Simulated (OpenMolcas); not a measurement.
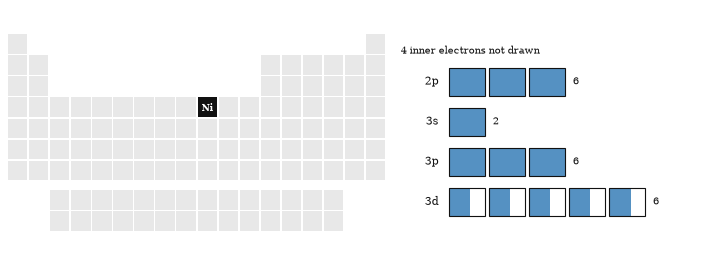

Figure 1. Left, the place of nickel in the periodic table; right, the outer shells of the leading configuration of the lowest level: a box for each of the 2l + 1 orbitals, shaded by the share of the shell that is filled, with the electron count at the right.

## Multiconfigurational calculation: Ni⁴⁺ (part 1 of 2)

Ni⁴⁺, among 2 point charges of −2.5 e at 2.11 Å, linear (D∞h), whose field is part of the energies. Computed at this level: state-averaged CASSCF, active space 6 electrons in the shell 3d, basis ANO-RCC-VDZP, DKH2 scalar Hamiltonian, spin-orbit coupling by RASSI with atomic mean-field integrals (OpenMolcas).

The program's output (extracts):
```
--- SEWARD ---
Basis set label: NI.ANO-RCC...5S4P2D1F.

      Electronic valence basis set:
      ------------------
      Associated Effective Charge  28.000000 au
      Associated Actual Charge     28.000000 au
      Nuclear Model: Point charge

      Shell  nPrim  nBasis  Cartesian Spherical Contaminant
         s      21       5        X
         p      15       4        X
         d      10       2                 X
         f       6       1                 X
                  Relativistic Douglas-Kroll-Hess integrals:
                    - DKH order of Hamiltonian: 2
                    - DKH order of Properties : 0
                  Atomic mean-field integrals
--- RASSCF ---
Wave function specifications:
      -----------------------------

      Number of closed shell electrons          18
      Number of electrons in active shells       6
      Max number of holes in RAS1 space          0
      Max nr of electrons in RAS3 space          0
      Number of inactive orbitals                9
      Number of active orbitals                  5
      Number of secondary orbitals              20
      Spin quantum number                      2.0
      State symmetry                             1
Orbital specifications:
      -----------------------

      Symmetry species                           1   2
                                                ag  au
      Frozen orbitals                            0   0
      Inactive orbitals                          3   6
      Active orbitals                            5   0
      RAS1 orbitals                              0   0
      RAS2 orbitals                              5   0
      RAS3 orbitals                              0   0
      Secondary orbitals                         7  13
      Deleted orbitals                           0   0
      Number of basis functions                 15  19
      Number of CSFs                             5
      Number of root(s) required                 5
      Iter CI   SX   CI       RASSCF       Energy    max ROT     max BLB   max BLB  Level Ln srch  Step   QN
          iter iter root      energy       change     param      element    value   shift minimum  type update
 Nr of preliminary CI iterations:   1
      Total energies have been shifted. Add                -1000.00 au
        1   1    7    0  -519.12040899    0.00E+00  -2.13E-01*   6  13 1  9.16E-01*  0.00   0.00    SX    NO
        2   1    7    0  -519.97397914   -8.54E-01* -4.03E-02    5  11 2  4.11E-01*  0.00   0.00    SX    NO
        3   1    6    0  -520.01033343   -3.64E-02* -3.29E-02    6  12 2 -1.01E-01*  0.00   0.00    SX    NO
        4   1    6    0  -520.01770308   -7.37E-03*  1.79E-02    5  11 2  7.47E-02*  0.00   0.00    SX    NO
        5   1    6    0  -520.01996354   -2.26E-03*  6.60E-03    6  12 2 -4.17E-02*  0.00   0.63    QN   YES
        6   1    5    0  -520.02122878   -1.27E-03* -3.02E-04    6  12 2 -1.21E-03*  0.00   1.04    QN   YES
        7   1    4    0  -520.02123069   -1.91E-06*  4.18E-06    4  10 2  5.79E-05   0.00   1.00    QN   YES
        8   1    3    0  -520.02123069   -1.28E-09   5.96E-07    5  11 2  7.14E-06   0.00   1.14    QN   YES
      Convergence after  8 iterations
        9   1    3    0  -520.02123069   -2.05E-11   5.96E-07    6  10 1  1.96E-07   0.00   1.14    QN   YES
      Natural orbitals and occupation numbers for root  1
      sym 1:   1.000000   2.000000   1.000000   1.000000   1.000000
      Natural orbitals and occupation numbers for root  2
      sym 1:   1.000000   1.000000   1.000000   1.000000   2.000000
      Natural orbitals and occupation numbers for root  3
      sym 1:   2.000000   1.000000   1.000000   1.000000   1.000000
::    RASSCF root number  1 Total energy:  -1520.04215360
::    RASSCF root number  2 Total energy:  -1520.04215360
::    RASSCF root number  3 Total energy:  -1520.01201131
::    RASSCF root number  4 Total energy:  -1520.01201131
::    RASSCF root number  5 Total energy:  -1519.99782364
--- RASSCF ---
Wave function specifications:
      -----------------------------

      Number of closed shell electrons          18
      Number of electrons in active shells       6
      Max number of holes in RAS1 space          0
      Max nr of electrons in RAS3 space          0
      Number of inactive orbitals                9
      Number of active orbitals                  5
      Number of secondary orbitals              20
      Spin quantum number                      1.0
      State symmetry                             1
Orbital specifications:
      -----------------------

      Symmetry species                           1   2
                                                ag  au
      Frozen orbitals                            0   0
      Inactive orbitals                          3   6
      Active orbitals                            5   0
      RAS1 orbitals                              0   0
      RAS2 orbitals                              5   0
      RAS3 orbitals                              0   0
      Secondary orbitals                         7  13
      Deleted orbitals                           0   0
      Number of basis functions                 15  19
      Number of CSFs                            45
      Number of root(s) required                45
      Iter CI   SX   CI       RASSCF       Energy    max ROT     max BLB   max BLB  Level Ln srch  Step   QN
          iter iter root      energy       change     param      element    value   shift minimum  type update
 Nr of preliminary CI iterations:   1
      Total energies have been shifted. Add                -1000.00 au
        1   1    5    0  -519.81782157    0.00E+00  -8.84E-03    6  13 1 -2.41E-02*  0.00   0.00    SX    NO
        2   1    6    0  -519.81845719   -6.36E-04* -3.52E-03    6  12 2 -1.90E-02*  0.00   0.00    SX    NO
        3   1    6    0  -519.81857569   -1.18E-04*  2.32E-03    6  12 2  9.03E-03*  0.00   0.00    SX    NO
        4   1    6    0  -519.81861590   -4.02E-05* -1.36E-03    6  12 2 -5.69E-03*  0.00   0.00    SX    NO
        5   1    5    0  -519.81863033   -1.44E-05* -5.10E-04    6  12 2  3.36E-03*  0.00   0.63    QN   YES
        6   1    3    0  -519.81863833   -8.00E-06*  1.10E-06    7  14 1 -4.43E-06   0.00   1.00    QN   YES
        7   1    2    0  -519.81863833   -2.71E-11  -3.71E-08    4  11 2 -2.42E-07   0.00   1.01    QN   YES
      Convergence after  7 iterations
        8   1    2    0  -519.81863833   -4.55E-13  -3.71E-08    6  12 2 -3.37E-08   0.00   1.01    QN   YES
      Natural orbitals and occupation numbers for root  1
      sym 1:   1.444915   1.204200   0.701771   1.444915   1.204200
      Natural orbitals and occupation numbers for root  2
      sym 1:   1.444915   1.204200   0.701771   1.444915   1.204200
      Natural orbitals and occupation numbers for root  3
      sym 1:   1.384956   1.221623   0.786842   1.384956   1.221623
::    RASSCF root number  1 Total energy:  -1519.90033758
::    RASSCF root number  2 Total energy:  -1519.90033758
::    RASSCF root number  3 Total energy:  -1519.90026815
::    RASSCF root number  4 Total energy:  -1519.89978988
::    RASSCF root number  5 Total energy:  -1519.89978988
::    RASSCF root number  6 Total energy:  -1519.89941913
::    RASSCF root number  7 Total energy:  -1519.89941913
::    RASSCF root number  8 Total energy:  -1519.89521185
::    RASSCF root number  9 Total energy:  -1519.89521185
::    RASSCF root number 10 Total energy:  -1519.88338279
::    RASSCF root number 11 Total energy:  -1519.88153738
::    RASSCF root number 12 Total energy:  -1519.88153738
::    RASSCF root number 13 Total energy:  -1519.88072688
::    RASSCF root number 14 Total energy:  -1519.88072688
::    RASSCF root number 15 Total energy:  -1519.87409114
::    RASSCF root number 16 Total energy:  -1519.87409114
::    RASSCF root number 17 Total energy:  -1519.87270230
::    RASSCF root number 18 Total energy:  -1519.87270230
::    RASSCF root number 19 Total energy:  -1519.86474655
::    RASSCF root number 20 Total energy:  -1519.86474655
::    RASSCF root number 21 Total energy:  -1519.86147925
::    RASSCF root number 22 Total energy:  -1519.85926175
::    RASSCF root number 23 Total energy:  -1519.85670147
::    RASSCF root number 24 Total energy:  -1519.85670147
::    RASSCF root number 25 Total energy:  -1519.85418915
::    RASSCF root number 26 Total energy:  -1519.85418915
::    RASSCF root number 27 Total energy:  -1519.84942464
::    RASSCF root number 28 Total energy:  -1519.84942464
::    RASSCF root number 29 Total energy:  -1519.84566367
::    RASSCF root number 30 Total energy:  -1519.84566367
--- RASSCF ---
Wave function specifications:
      -----------------------------

      Number of closed shell electrons          18
      Number of electrons in active shells       6
      Max number of holes in RAS1 space          0
      Max nr of electrons in RAS3 space          0
      Number of inactive orbitals                9
      Number of active orbitals                  5
      Number of secondary orbitals              20
      Spin quantum number                      0.0
      State symmetry                             1
Orbital specifications:
      -----------------------

      Symmetry species                           1   2
                                                ag  au
      Frozen orbitals                            0   0
      Inactive orbitals                          3   6
      Active orbitals                            5   0
      RAS1 orbitals                              0   0
      RAS2 orbitals                              5   0
      RAS3 orbitals                              0   0
      Secondary orbitals                         7  13
      Deleted orbitals                           0   0
      Number of basis functions                 15  19
      Number of CSFs                            50
      Number of root(s) required                50
      Iter CI   SX   CI       RASSCF       Energy    max ROT     max BLB   max BLB  Level Ln srch  Step   QN
          iter iter root      energy       change     param      element    value   shift minimum  type update
 Nr of preliminary CI iterations:   1
      Total energies have been shifted. Add                -1000.00 au
        1   1    5    0  -519.71775083    0.00E+00  -4.32E-03    6  13 1 -1.20E-02*  0.00   0.00    SX    NO
        2   1    6    0  -519.71790986   -1.59E-04* -1.67E-03    6  12 2 -9.52E-03*  0.00   0.00    SX    NO
        3   1    5    0  -519.71793950   -2.96E-05* -1.12E-03    6  12 2  4.53E-03*  0.00   0.00    SX    NO
        4   1    5    0  -519.71794965   -1.01E-05* -6.54E-04    6  12 2 -2.87E-03*  0.00   0.00    SX    NO
        5   1    5    0  -519.71795330   -3.65E-06* -2.46E-04    6  12 2  1.70E-03*  0.00   0.63    QN   YES
        6   1    3    0  -519.71795534   -2.04E-06*  3.48E-07    6  13 1 -1.38E-06   0.00   1.00    QN   YES
        7   1    2    0  -519.71795534    1.59E-12  -1.66E-08    4  11 2 -1.69E-07   0.00   0.20    QN   YES
      Convergence after  7 iterations
        8   1    2    0  -519.71795534   -2.96E-12  -1.66E-08    6  12 2 -6.27E-08   0.00   0.20    QN   YES
      Natural orbitals and occupation numbers for root  1
      sym 1:   1.530868   1.530868   1.030965   0.953649   0.953649
      Natural orbitals and occupation numbers for root  2
      sym 1:   1.511865   1.609688   0.948198   1.047531   0.882718
      Natural orbitals and occupation numbers for root  3
      sym 1:   1.511865   1.609688   0.948198   0.882718   1.047531
::    RASSCF root number  1 Total energy:  -1519.84063944
::    RASSCF root number  2 Total energy:  -1519.83962362
::    RASSCF root number  3 Total energy:  -1519.83962362
::    RASSCF root number  4 Total energy:  -1519.83671882
::    RASSCF root number  5 Total energy:  -1519.83671882
::    RASSCF root number  6 Total energy:  -1519.83191931
::    RASSCF root number  7 Total energy:  -1519.83191931
::    RASSCF root number  8 Total energy:  -1519.82643598
::    RASSCF root number  9 Total energy:  -1519.82643598
::    RASSCF root number 10 Total energy:  -1519.82265367
::    RASSCF root number 11 Total energy:  -1519.82265367
::    RASSCF root number 12 Total energy:  -1519.81412261
::    RASSCF root number 13 Total energy:  -1519.81412261
::    RASSCF root number 14 Total energy:  -1519.81319024
::    RASSCF root number 15 Total energy:  -1519.81319024
::    RASSCF root number 16 Total energy:  -1519.81098151
::    RASSCF root number 17 Total energy:  -1519.81098151
::    RASSCF root number 18 Total energy:  -1519.81095703
::    RASSCF root number 19 Total energy:  -1519.81095703
::    RASSCF root number 20 Total energy:  -1519.81047859
::    RASSCF root number 21 Total energy:  -1519.80040686
::    RASSCF root number 22 Total energy:  -1519.80040686
::    RASSCF root number 23 Total energy:  -1519.79319185
::    RASSCF root number 24 Total energy:  -1519.76969566
::    RASSCF root number 25 Total energy:  -1519.76969566
::    RASSCF root number 26 Total energy:  -1519.75800955
::    RASSCF root number 27 Total energy:  -1519.75800955
::    RASSCF root number 28 Total energy:  -1519.75414699
::    RASSCF root number 29 Total energy:  -1519.74098818
::    RASSCF root number 30 Total energy:  -1519.73227824
--- RASSI ---
SPIN-FREE ENERGIES:
  (Shifted by EMIN (a.u.) =      -1520.0421535988)

 SF State       Relative EMIN(au)   Rel lowest level(eV)    D:o, cm**(-1)      L_eff

     1             0.0000000000        0.0000000000              0.0000         2.0
     2             0.0000000000        0.0000000000              0.0000         2.0
     3             0.0301422890        0.8202134687           6615.4678         2.0
     4             0.0301422890        0.8202134687           6615.4678         2.0
     5             0.0443299605        1.2062796768           9729.3017         2.0
     6             0.1418160204        3.8590105080          31125.0188         4.7
     7             0.1418160204        3.8590105080          31125.0188         4.7
     8             0.1418854482        3.8608997327          31140.2564         4.9
     9             0.1423637144        3.8739140212          31245.2237         4.9
    10             0.1423637144        3.8739140212          31245.2237         4.9
    11             0.1427344714        3.8840028321          31326.5955         4.8
    12             0.1427344714        3.8840028321          31326.5955         4.8
    13             0.1469417494        3.9984886987          32249.9863         4.8
    14             0.1469417494        3.9984886987          32249.9863         4.8
    15             0.1587708067        4.3203737454          34846.1643         1.8
    16             0.1606162207        4.3705900195          35251.1858         5.0
    17             0.1606162207        4.3705900195          35251.1858         5.0
    18             0.1614267185        4.3926447867          35429.0695         2.0
    19             0.1614267185        4.3926447867          35429.0695         2.0
    20             0.1680624568        4.5732124245          36885.4457         3.0
    21             0.1680624568        4.5732124245          36885.4457         3.0
    22             0.1694513017        4.6110048209          37190.2620         3.3
    23             0.1694513017        4.6110048209          37190.2620         3.3
    24             0.1774070483        4.8274917138          38936.3465         2.4
    25             0.1774070483        4.8274917138          38936.3465         2.4
    26             0.1806743498        4.9163995159          39653.4363         2.7
    27             0.1828918474        4.9767407012          40140.1208         3.8
    28             0.1854521269        5.0464094554          40702.0372         3.8
    29             0.1854521269        5.0464094554          40702.0372         3.8
    30             0.1879644438        5.1147730809          41253.4270         4.0
    31             0.1879644438        5.1147730809          41253.4270         4.0
    32             0.1927289615        5.2444222109          42299.1178         4.1
    33             0.1927289615        5.2444222109          42299.1178         4.1
    34             0.1964899321        5.3467634358          43124.5554         4.2
    35             0.1964899321        5.3467634358          43124.5554         4.2
    51             0.2015141579        5.4834795850          44227.2455         5.8
    52             0.2025299777        5.5111214508          44450.1922         5.9
    53             0.2025299777        5.5111214508          44450.1922         5.9
    54             0.2054347833        5.5901652368          45087.7233         5.9
    55             0.2054347833        5.5901652368          45087.7233         5.9
Eigenvalues of complex Hamiltonian:
   -----------------------------------
  (Shifted by EMIN (a.u.) =      -1520.0421535988)

 SO State       Relative EMIN(au)   Rel lowest level(eV)    D:o, cm**(-1)     J-value
```

(Continued in part 2.) Outcome of the run: converged.

Run time: the OpenMolcas run behind this took 43 s of wall time on one thread of Intel Xeon Platinum 8488C (Sapphire Rapids). Launch command: `OMP_NUM_THREADS=1 MOLCAS_MEM=1689 MOLCAS_PROJECT=a pymolcas a.inp > a.log`. The host was shared with other jobs, which can slow a run.
